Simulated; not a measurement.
# Geometry relaxation of MgC24 (part 1 of 2)

System: MgC24 (slab, 25 atoms in the cell).
Method: DFT LDA, scalar-relativistic, plane waves, PAW, PAW set soft_1, no spin polarisation.

The structure derives from an entry of the Crystallography Open Database. The input holds or restrains some coordinates. Forces given for the steps count only the free coordinates.

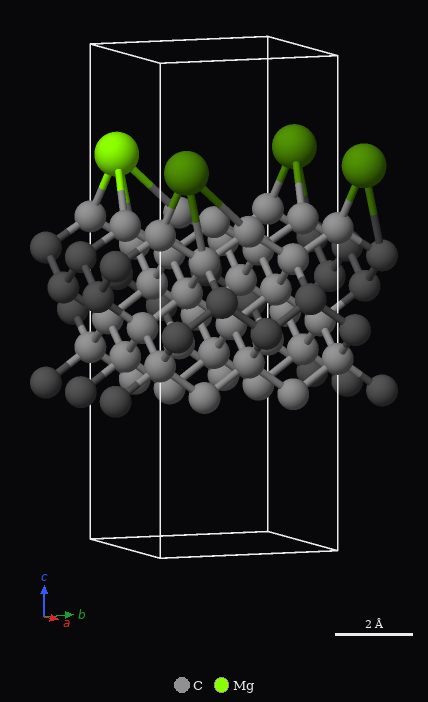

*The starting structure (ball-and-stick view of the cell of the calculation, with the vacuum cut short, seen slightly off an axis; neighbours outside the cell are drawn fainter). An atom can appear more than once, as a periodic image.*

**Input**
```yaml
crystal:
  lattice:
    - [4.9942923272, 0.0, 0.0]
    - [0.0, 4.9942923272, 0.0]
    - [0.0, 0.0, 19.8274759533]
  atoms:
    - { symbol: C, position: [0.0, 0.25, 0.2017402522] }
    - { symbol: C, position: [0.0, 0.75, 0.2017402522] }
    - { symbol: C, position: [0.5, 0.25, 0.2017402522] }
    - { symbol: C, position: [0.5, 0.75, 0.2017402522] }
    - { symbol: C, position: [0.0, 0.0, 0.246268083] }
    - { symbol: C, position: [0.0, 0.5, 0.246268083] }
    - { symbol: C, position: [0.5, 0.0, 0.246268083] }
    - { symbol: C, position: [0.5, 0.5, 0.246268083] }
    - { symbol: C, position: [0.25, 0.0, 0.2907959137] }
    - { symbol: C, position: [0.25, 0.5, 0.2907959137] }
    - { symbol: C, position: [0.75, 0.0, 0.2907959137] }
    - { symbol: C, position: [0.75, 0.5, 0.2907959137] }
    - { symbol: C, position: [0.25, 0.25, 0.3343804187] }
    - { symbol: C, position: [0.25, 0.75, 0.3343804187] }
    - { symbol: C, position: [0.75, 0.25, 0.3343804187] }
    - { symbol: C, position: [0.75, 0.75, 0.3343804187] }
    - { symbol: C, position: [0.0, 0.25, 0.3811128645] }
    - { symbol: C, position: [0.0, 0.75, 0.3811128645] }
    - { symbol: C, position: [0.5, 0.25, 0.3811128645] }
    - { symbol: C, position: [0.5, 0.75, 0.3811128645] }
    - { symbol: C, position: [0.0, 0.0, 0.4199967748] }
    - { symbol: C, position: [0.0, 0.5, 0.4199967748] }
    - { symbol: C, position: [0.5, 0.0, 0.4199967748] }
    - { symbol: C, position: [0.5, 0.5, 0.4199967748] }
    - { symbol: Mg, position: [0.1666666667, 0.0833333333, 0.5059990854] }
basis:
  ecutwfc: 420
kpoints:
  mp_grid: { grid: [6, 6, 1] }
hamiltonian:
  xc: lda
  pseudopotentials: { kind: paw, paw: { folder: soft_1 } }
scf:
  occupations: { method: gaussian, width: 0.05 }
output:
  forces: true
  eigenvalues: true
  write_density: true
  write_potential: true
  elf: true
  volumetric_format: npy
relax:
  adjacent_minimum: "off"
  f_tol: 0.025
  max_steps: 16
  constraints:
    - { sites: [0, 1, 2, 3, 4, 5, 6, 7, 8, 9, 10, 11, 12, 13, 14, 15, 16, 17, 18, 19, 20, 21, 22, 23] }
    - { sites: [24], fix: xy }
efield:
  axis: 3
  dipole_correction: true
  ramp_width: 0.04
```

Run on 2 threads of Arm Neoverse V1, 24 GiB of memory available, shared host.

Run as:
```bash
dft run input.yaml --threads 2 --pin off --max-ram 6144MiB --backend cpu --events-out ev --progress --plain --runs-dir out
```

**The program's output**
```
Warning: [file] the record states the generating functional pbe (its physics header spells it `PBE`), which answers neither for hamiltonian.xc's functional nor for the lda family's — results may be inconsistent (PPs are generated against a specific XC)
Warning: [file] the record states the generating functional pbe (its physics header spells it `PBE`), which answers neither for hamiltonian.xc's functional nor for the lda family's — results may be inconsistent (PPs are generated against a specific XC)
Engine: dft, aarch64-unknown-linux-gnu
Pseudopotentials: kind: paw
Pseudopotential: C, paw, valence charge 4, recommended cutoff 420 eV (normal), [file]
Pseudopotential: Mg, paw, valence charge 10, recommended cutoff 420 eV (normal), [file]
Functional definition: SPW92
  exchange = slater_x
  correlation = pw_c
Crystal: 25 atoms, lattice volume = 494.556 Å³
Basis set: ecut = 420 eV, 9687 PW (Γ)
Bands: 78, of which v1, the nominal top of the filled ones, is band 53 counted from 1 (52 counted from 0)
Symmetry: 1 space group operations
Space group: P1 (ITA 1), of the structure as read, at distance tolerance 7.9e-5 Å
k-points: 20 of 36 (time reversal used)
Non-local potential: C, projectors of the file, l = 0: 2, l = 1: 2, l = 2: 1
Non-local potential: Mg, projectors of the file, l = 0: 3, l = 1: 2, l = 2: 1
PAW form: soft (Blöchl's): semilocal exchange-correlation on the pseudo side does not see the compensation charge
PAW frozen core: C, regenerated for the run's functional, and the local potential with it (the file was generated under x = pbe(κ = 0.804, μ = 0.2195149727645171), c = pbe(β = 0.06672455060314922))
PAW frozen core: Mg, regenerated for the run's functional, and the local potential with it (the file was generated under x = pbe(κ = 0.804, μ = 0.2195149727645171), c = pbe(β = 0.06672455060314922))
PAW one-centre angular grid: C, 110 points (default); XC on 64 Gauss nodes
PAW one-centre angular grid: Mg, 110 points (default); XC on 64 Gauss nodes
Initial density: superposition of atomic densities (neutral atoms: chi_scale 0, normalization atom)
Initial wavefunctions: pseudopotential atomic-orbital guess
Functional: x = slater, c = lda
SCF iter   1: F=—  HF=-7717.784377 eV  |F-HF|=—  |Δ(HF+E_count)|=         —  Δρ=7.51e-2  dr2=3.05e1  ethr=3.10e-3  p=0.000 e·Å  D=6.82e-7 V/Å  ΔV_dip=-0.00 eV  dr2_dipole=1.43e0  V_vac-E_F(+/−)=8.53/8.53 eV  ⟨swp⟩=9.2  Hψ=9084  notcnv=0  defer=168
efield: sawtooth ramp at fractional position 0.8339 (placed from the atoms, in the widest stretch of the axis that holds none; the zero of the levels goes with the place), width 0.0400; the density the first Hamiltonian is built on has a dipole p = 0.000 e·Å; the dipole correction subtracts the counter field D = 6.82e-7 V/Å, which shifts the + side's vacuum level by -0.00 eV against the − side's; the planar-averaged density in the ramp window peaks in size at 1.6e-6 e/Å³
preconditioner: auto → LDOS  [insulator: Δε(μ)=0.111 eV  Ē_g=14.744 eV  σ=0.050 eV  W_gap=0.88  n_scr=84 (ndim 8)  ℏωp=16.5 eV  f_vac=0.559  D(μ)=0.60/eV (n_scr^D=2)  ε∞_Penn≈2.3  β→1.0]
SCF iter   2: F=—  HF=-7739.600780 eV  |F-HF|=—  |Δ(HF+E_count)|=    2.18e1  Δρ=8.46e-2  dr2=1.05e3  ethr=3.10e-3  p=1.865 e·Å  D=6.83e-1 V/Å  ΔV_dip=-13.53 eV  dr2_dipole=1.12e3  V_vac-E_F(+/−)=-4.79/8.75 eV  ⟨swp⟩=18.8  Hψ=13117  notcnv=0  defer=373  recentre
SCF iter   3: F=—  HF=-7712.379583 eV  |F-HF|=—  |Δ(HF+E_count)|=    2.72e1  Δρ=4.94e-2  dr2=1.67e1  ethr=3.10e-3  p=0.063 e·Å  D=2.32e-2 V/Å  ΔV_dip=-0.46 eV  dr2_dipole=1.58e0  V_vac-E_F(+/−)=7.93/8.37 eV  ⟨swp⟩=9.1  Hψ=8882  notcnv=0  defer=350
SCF iter   4: F=—  HF=-7707.677108 eV  |F-HF|=—  |Δ(HF+E_count)|=    4.70e0  Δρ=9.15e-3  dr2=4.29e0  ethr=3.10e-3  p=-0.306 e·Å  D=-1.12e-1 V/Å  ΔV_dip=2.22 eV  dr2_dipole=3.88e0  V_vac-E_F(+/−)=9.78/7.63 eV  ⟨swp⟩=7.0  Hψ=4223  notcnv=0  defer=341
SCF iter   5: F=—  HF=-7707.699669 eV  |F-HF|=—  |Δ(HF+E_count)|=   2.26e-2  Δρ=4.57e-3  dr2=2.38e0  ethr=3.10e-3  p=-0.356 e·Å  D=-1.30e-1 V/Å  ΔV_dip=2.58 eV  dr2_dipole=2.60e0  V_vac-E_F(+/−)=10.21/7.71 eV  ⟨swp⟩=1.6  Hψ=1823  notcnv=0  defer=342
SCF iter   6: F=—  HF=-7707.539647 eV  |F-HF|=—  |Δ(HF+E_count)|=   1.60e-1  Δρ=3.17e-3  dr2=1.53e0  ethr=2.25e-3  p=-0.311 e·Å  D=-1.14e-1 V/Å  ΔV_dip=2.26 eV  dr2_dipole=1.75e0  V_vac-E_F(+/−)=9.89/7.71 eV  ⟨swp⟩=1.3  Hψ=1262  notcnv=0  defer=340
SCF iter   7: F=—  HF=-7707.077934 eV  |F-HF|=—  |Δ(HF+E_count)|=   4.62e-1  Δρ=2.56e-3  dr2=8.03e-1  ethr=1.44e-3  p=-0.024 e·Å  D=-8.94e-3 V/Å  ΔV_dip=0.18 eV  dr2_dipole=9.70e-1  V_vac-E_F(+/−)=7.83/7.72 eV  ⟨swp⟩=4.2  Hψ=2317  notcnv=0  defer=341
SCF iter   8: F=—  HF=-7706.719965 eV  |F-HF|=—  |Δ(HF+E_count)|=   3.58e-1  Δρ=2.27e-3  dr2=1.25e-1  ethr=7.58e-4  p=0.409 e·Å  D=1.50e-1 V/Å  ΔV_dip=-2.97 eV  dr2_dipole=1.32e-1  V_vac-E_F(+/−)=4.74/7.73 eV  ⟨swp⟩=5.4  Hψ=2468  notcnv=0  defer=336
SCF iter   9: F=—  HF=-7706.690481 eV  |F-HF|=—  |Δ(HF+E_count)|=   2.95e-2  Δρ=1.08e-3  dr2=3.75e-2  ethr=1.18e-4  p=0.811 e·Å  D=2.97e-1 V/Å  ΔV_dip=-5.88 eV  dr2_dipole=8.95e-3  V_vac-E_F(+/−)=1.82/7.69 eV  ⟨swp⟩=5.3  Hψ=2618  notcnv=0  defer=358
SCF iter  10: F=—  HF=-7706.677862 eV  |F-HF|=—  |Δ(HF+E_count)|=   1.26e-2  Δρ=4.34e-4  dr2=5.14e-3  ethr=3.54e-5  p=0.688 e·Å  D=2.52e-1 V/Å  ΔV_dip=-4.99 eV  dr2_dipole=9.11e-4  V_vac-E_F(+/−)=2.70/7.69 eV  ⟨swp⟩=3.8  Hψ=1964  notcnv=0  defer=357
SCF iter  11: F=—  HF=-7706.678046 eV  |F-HF|=—  |Δ(HF+E_count)|=   1.84e-4  Δρ=2.23e-4  dr2=1.40e-3  ethr=4.85e-6  p=0.683 e·Å  D=2.50e-1 V/Å  ΔV_dip=-4.95 eV  dr2_dipole=8.72e-10  V_vac-E_F(+/−)=2.74/7.69 eV  ⟨swp⟩=2.5  Hψ=2120  notcnv=0  defer=354
SCF iter  12: F=—  HF=-7706.677971 eV  |F-HF|=—  |Δ(HF+E_count)|=   7.52e-5  Δρ=1.03e-4  dr2=4.99e-4  ethr=1.32e-6  p=0.673 e·Å  D=2.46e-1 V/Å  ΔV_dip=-4.89 eV  dr2_dipole=3.37e-4  V_vac-E_F(+/−)=2.80/7.69 eV  ⟨swp⟩=2.2  Hψ=1475  notcnv=0  defer=354
SCF iter  13: F=-7706.677922 eV  HF=-7706.677926 eV  |F-HF|=3.91e-6  |Δ(HF+E_count)|=   4.52e-5  Δρ=3.29e-5  dr2=1.18e-5  ethr=1.47e-8  p=0.679 e·Å  D=2.48e-1 V/Å  ΔV_dip=-4.92 eV  dr2_dipole=1.39e-8  V_vac-E_F(+/−)=2.77/7.69 eV  ⟨swp⟩=41.9  Hψ=25809  notcnv=0
SCF 1 converged in 13 iterations: F = -7706.677922 eV  dr2 = 1.18e-5
  greatest PAW one-centre occupation: 1.000 electrons in one spin orbital (limit 2), on the Mg atom at site 24 (counted from 0), in its partial waves of l = 1
relax step   1: F+E_penalty+E_count = -7706.67792200 eV  Δ(F+E_penalty+E_count) = +0.000e0 eV  max|allowed force component| = 1.917e-1 eV/Å  Δτ_max = 0.0000 Å  (13 SCF iters, dr2 threshold 1.56e-5 eV, accepted)
Initial density: handed on by an earlier stage of this run
Initial wavefunctions: those handed on with the density
iter 1 solved again at ethr=5.96e-7 eV; its pass at ethr=3.10e-3 eV (dr2=6.31e-4 eV) is discarded
SCF iter   1: F=—  HF=-7706.679157 eV  |F-HF|=—  |Δ(HF+E_count)|=         —  Δρ=2.74e-4  dr2=5.71e-4  ethr=5.96e-7  p=0.679 e·Å  D=2.48e-1 V/Å  ΔV_dip=-4.92 eV  dr2_dipole=3.80e-5  V_vac-E_F(+/−)=2.77/7.69 eV  ⟨swp⟩=2.8  Hψ=4057  notcnv=0  defer=296
efield: sawtooth ramp at fractional position 0.8339 (handed on by an earlier solve), width 0.0400; the density the first Hamiltonian is built on has a dipole p = 0.679 e·Å; the dipole correction subtracts the counter field D = 2.48e-1 V/Å, which shifts the + side's vacuum level by -4.92 eV against the − side's; the planar-averaged density in the ramp window peaks in size at 6.2e-6 e/Å³
preconditioner: auto → LDOS  [insulator: Δε(μ)=0.095 eV  Ē_g=13.188 eV  σ=0.050 eV  W_gap=0.70  n_scr=84 (ndim 8)  ℏωp=16.5 eV  f_vac=0.570  D(μ)=2.47/eV (n_scr^D=6)  ε∞_Penn≈2.6  β→1.0]
SCF iter   2: F=—  HF=-7706.679131 eV  |F-HF|=—  |Δ(HF+E_count)|=   2.66e-5  Δρ=1.68e-4  dr2=3.86e-4  ethr=5.39e-7  p=0.680 e·Å  D=2.49e-1 V/Å  ΔV_dip=-4.93 eV  dr2_dipole=3.58e-5  V_vac-E_F(+/−)=2.76/7.69 eV  ⟨swp⟩=2.6  Hψ=1961  notcnv=0  defer=296
SCF iter   3: F=—  HF=-7706.679096 eV  |F-HF|=—  |Δ(HF+E_count)|=   3.48e-5  Δρ=5.08e-5  dr2=1.39e-4  ethr=3.64e-7  p=0.677 e·Å  D=2.48e-1 V/Å  ΔV_dip=-4.91 eV  dr2_dipole=6.07e-5  V_vac-E_F(+/−)=2.78/7.69 eV  ⟨swp⟩=2.4  Hψ=1762  notcnv=0  defer=296
iter 4 did not close the SCF: its close was put off until two iterations running show no level that it waits for move by more than its bar (scf_convergence_deferred on its scf_iter line)
SCF iter   4: F=-7706.679078 eV  HF=-7706.679079 eV  |F-HF|=1.19e-6  |Δ(HF+E_count)|=   1.73e-5  Δρ=1.56e-5  dr2=1.74e-6  ethr=2.17e-9  p=0.678 e·Å  D=2.48e-1 V/Å  ΔV_dip=-4.92 eV  dr2_dipole=9.70e-10  V_vac-E_F(+/−)=2.77/7.69 eV  ⟨swp⟩=25.2  Hψ=19044  notcnv=0
SCF iter   5: F=-7706.679079 eV  HF=-7706.679079 eV  |F-HF|=2.89e-8  |Δ(HF+E_count)|=   4.59e-8  Δρ=4.34e-6  dr2=1.26e-7  ethr=1.65e-9  p=0.678 e·Å  D=2.48e-1 V/Å  ΔV_dip=-4.92 eV  dr2_dipole=1.54e-9  V_vac-E_F(+/−)=2.77/7.69 eV  ⟨swp⟩=13.8  Hψ=14123  notcnv=0
SCF 2 converged in 5 iterations: F = -7706.679079 eV  dr2 = 1.26e-7
relax step   2: F+E_penalty+E_count = -7706.67907874 eV  Δ(F+E_penalty+E_count) = -1.157e-3 eV  max|allowed force component| = 7.974e-2 eV/Å  Δτ_max = 0.0084 Å  (5 SCF iters, dr2 threshold 2.30e-6 eV, accepted)
SCF iter   1: F=—  HF=-7706.679196 eV  |F-HF|=—  |Δ(HF+E_count)|=         —  Δρ=2.05e-4  dr2=3.44e-4  ethr=2.66e-6  p=0.678 e·Å  D=2.48e-1 V/Å  ΔV_dip=-4.92 eV  dr2_dipole=2.12e-5  V_vac-E_F(+/−)=2.77/7.69 eV  ⟨swp⟩=2.0  Hψ=2446  notcnv=0  defer=259
efield: sawtooth ramp at fractional position 0.8339 (handed on by an earlier solve), width 0.0400; the density the first Hamiltonian is built on has a dipole p = 0.678 e·Å; the dipole correction subtracts the counter field D = 2.48e-1 V/Å, which shifts the + side's vacuum level by -4.92 eV against the − side's; the planar-averaged density in the ramp window peaks in size at 5.4e-6 e/Å³
preconditioner: auto → LDOS  [insulator: Δε(μ)=0.096 eV  Ē_g=13.192 eV  σ=0.050 eV  W_gap=0.71  n_scr=84 (ndim 8)  ℏωp=16.5 eV  f_vac=0.570  D(μ)=2.48/eV (n_scr^D=6)  ε∞_Penn≈2.6  β→1.0]
SCF iter   2: F=—  HF=-7706.679192 eV  |F-HF|=—  |Δ(HF+E_count)|=   4.28e-6  Δρ=1.26e-4  dr2=2.67e-4  ethr=3.24e-7  p=0.680 e·Å  D=2.49e-1 V/Å  ΔV_dip=-4.93 eV  dr2_dipole=4.55e-5  V_vac-E_F(+/−)=2.76/7.69 eV  ⟨swp⟩=3.0  Hψ=2588  notcnv=0  defer=263
SCF iter   3: F=—  HF=-7706.679164 eV  |F-HF|=—  |Δ(HF+E_count)|=   2.71e-5  Δρ=3.74e-5  dr2=9.59e-5  ethr=2.52e-7  p=0.677 e·Å  D=2.48e-1 V/Å  ΔV_dip=-4.91 eV  dr2_dipole=4.55e-5  V_vac-E_F(+/−)=2.78/7.69 eV  ⟨swp⟩=2.0  Hψ=1478  notcnv=0  defer=263
SCF iter   4: F=—  HF=-7706.679311 eV  |F-HF|=—  |Δ(HF+E_count)|=   1.47e-4  Δρ=1.14e-5  dr2=1.17e-6  ethr=9.04e-8  p=0.678 e·Å  D=2.48e-1 V/Å  ΔV_dip=-4.92 eV  dr2_dipole=1.75e-7  V_vac-E_F(+/−)=2.77/7.69 eV  ⟨swp⟩=2.0  Hψ=1349  notcnv=0  defer=263
SCF iter   5: F=—  HF=-7706.679311 eV  |F-HF|=—  |Δ(HF+E_count)|=   8.47e-8  Δρ=3.65e-6  dr2=1.19e-7  ethr=1.11e-9  p=0.678 e·Å  D=2.48e-1 V/Å  ΔV_dip=-4.92 eV  dr2_dipole=1.91e-10  V_vac-E_F(+/−)=2.77/7.69 eV  ⟨swp⟩=2.8  Hψ=2150  notcnv=0  defer=263
SCF iter   6: F=-7706.679311 eV  HF=-7706.679311 eV  |F-HF|=5.28e-9  |Δ(HF+E_count)|=   2.26e-8  Δρ=1.09e-6  dr2=5.45e-9  ethr=9.43e-11  p=0.678 e·Å  D=2.48e-1 V/Å  ΔV_dip=-4.92 eV  dr2_dipole=4.13e-10  V_vac-E_F(+/−)=2.77/7.69 eV  ⟨swp⟩=21.8  Hψ=15462  notcnv=0
SCF 3 converged in 6 iterations: F = -7706.679311 eV  dr2 = 5.45e-9
relax step   3: F+E_penalty+E_count = -7706.67931124 eV  Δ(F+E_penalty+E_count) = -2.325e-4 eV  max|allowed force component| = 1.487e-3 eV/Å  Δτ_max = 0.0059 Å  (6 SCF iters, accepted)
```

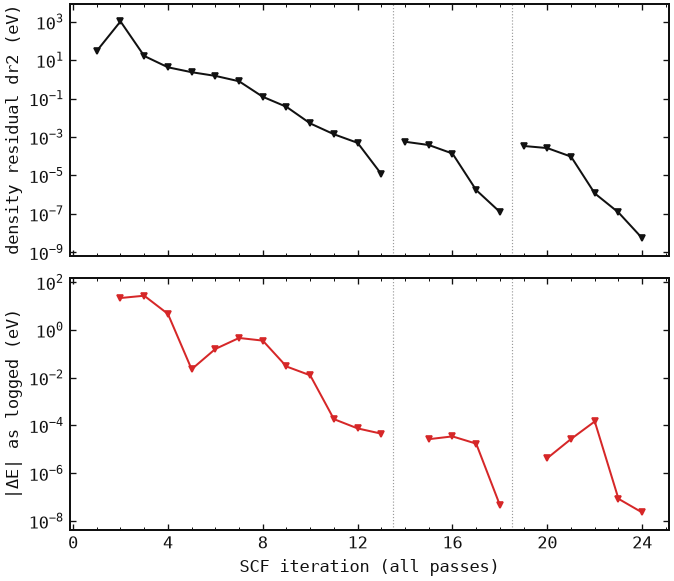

*Convergence of the self-consistent field: density residual dr2 and size of the energy change against the SCF iteration. The dotted lines part the SCF passes of the relaxation: geometry steps, rejected trials and re-solves on a re-selected basis.*

The passes take 13, 5 and 6 iterations.

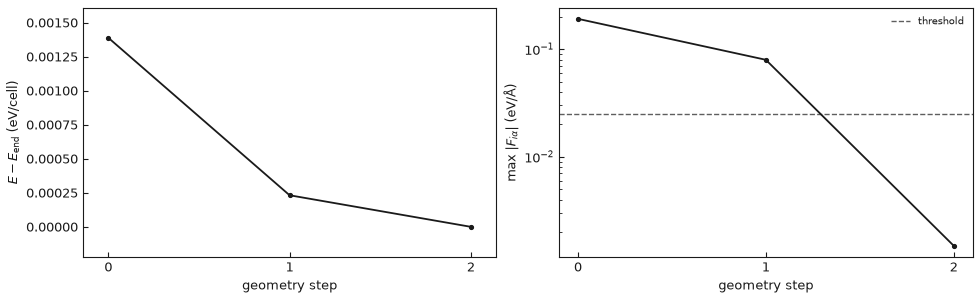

*Progress of the restrained relaxation, step by step (the first geometry is step 0 here and step 1 in the log).*

After 2 geometry steps the energy has fallen by 1.4 meV per cell of the calculation. The largest force component goes from 0.19 to 0.0015 eV/Å. Mg25 moves most: 0.014 Å. C stays in place. The lattice vectors keep their values. Distances before and after: C17–Mg25 2.742 → 2.729 Å, C21–Mg25 1.943 → 1.930 Å, C23–Mg25 2.419 → 2.409 Å, C22–Mg25 2.816 → 2.808 Å. (Atoms are counted from 1 in the order of the input.)

```
WARN: The output density's exchange-correlation potential varies sharply where the density is thin. Do not read a vacuum level from v_tot or v_xc, or from such a field of the output density. On a cell that repeats whose density bears no net charge and no dipole along the vacuum's axis use v_es (v_loc + v_h of the components); under efield.dipole_correction with no amplitude use v_es + v_field, which holds any external_charges[].barrier, or the levels of the report's work_function block, which leave it out; under a non-zero efield.amplitude the vacuum is tilted and has no level; on a cell that repeats and bears such a dipole with no correction it is tilted too, and efield.dipole_correction with no amplitude gives each side of its ramp a level where efield: is served; in a cell that repeats whose density bears a net charge (total_charge, or a fill off its count) it is curved and has none; of a slab under crystal.periodic whose density bears no net charge use v_es, which has a level on each side, short of where the two are joined; of another it falls or rises all the way out and has none; of a slab beside external_charges read slab_vacuum_level instead, which it has where they leave it neutral. The grid or the basis barely resolves most such structure, and the values can differ between equally converged runs; as a rule a tighter scf.convergence.dr2_threshold does not remove it. Where the density itself ripples (under the LDA too) a higher basis.ecutwfc lessens it. The files hold the spikes' plane waves up to the density's cutoff. Files: v_tot_of_output_density and the like, and their columns of v_z.tsv (output.write_potential); v_xc_of_output_density and the like, and their columns of v_comp_z.tsv (output.write_potential_components). Measured: with its Gaussian average of σ = 0.25 Å subtracted twice, the exchange-correlation potential is over 0.1 eV at 405 of the grid points where the equally averaged density (valence and model cores) is under 1e-3 e/Å³, and 0.258 eV at the most among them, at an averaged density of 4.0e-5 e/Å³. The input density's (outcome.potential() and, of a run that writes arrays, v_tot and v_xc) is over 0.1 eV, so measured, at 409 points of its own thin density, 0.257 eV at the most. See output.write_potential in the manual, Limitations
SCF converged after 6 iterations
Free energy (F): -7706.679311 eV
Harris-Foulkes:  -7706.679311 eV  (|F-HF|=5.28e-9)
Internal energy: -7706.676251 eV  (E = F + TS)
E sigma→0 (E₀):  -7706.677781 eV
Entropy (-TS):   -0.003060 eV (-0.122 meV/atom)
Fermi energy:    0.242244 eV
Dipole field:    D = 0.248120 V/Å  (p = 0.678135 e·Å, saw-weighted, corrected)
Work function:   Φ+ = 2.7718 eV   Φ− = 7.6914 eV
Levels:          The Fermi level and band energies are counted from a zero that moves with the ramp; work functions are not
```

Cost: the LDA relaxation behind this (25 atoms in its input) took 3 min of wall time on 2 threads of Arm Neoverse V1. The machine was shared with other jobs. The program was a development build.
